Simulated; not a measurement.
# RbAlF₄: the ⁸⁷Rb central transition at 9.4 and 14.1 T

RbAlF₄ in the tetragonal space group P4/mmm. The field gradients at the nuclei come from a PBEsol calculation by the program. ⁸⁷Rb has spin 3/2. Drawn is its central transition under fast spinning, to second order in the quadrupolar coupling, with 0.25 ppm of broadening; dotted lines mark the isotropic shift.

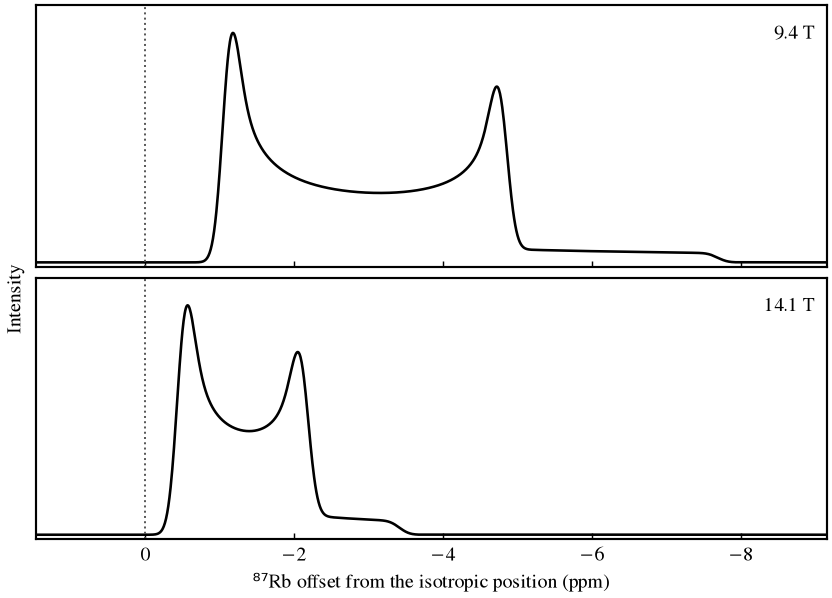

```
site         neighbours  atoms in the computed cell  C_Q (MHz)     η
  Rb  eight F at 2.93 Å                           1       1.46  0.00
```

One site gives one such line: its steps and horns come from crystallites in all orientations, not from several sites. The second-order effect pulls the line to the right of its isotropic position, the centre of gravity of Rb by 3.1 ppm at 9.4 T and by 1.4 ppm at 14.1 T. In ppm it falls with the square of the field, so the width shrinks by the same factor, 2.2.

Measured cost: 1.4 s on 4 threads of Arm Neoverse V1, shared host (SCF and fields at the nuclei, PBEsol, RbAlF4, 6 atoms, k-mesh 5×5×3, cutoff 420 eV).
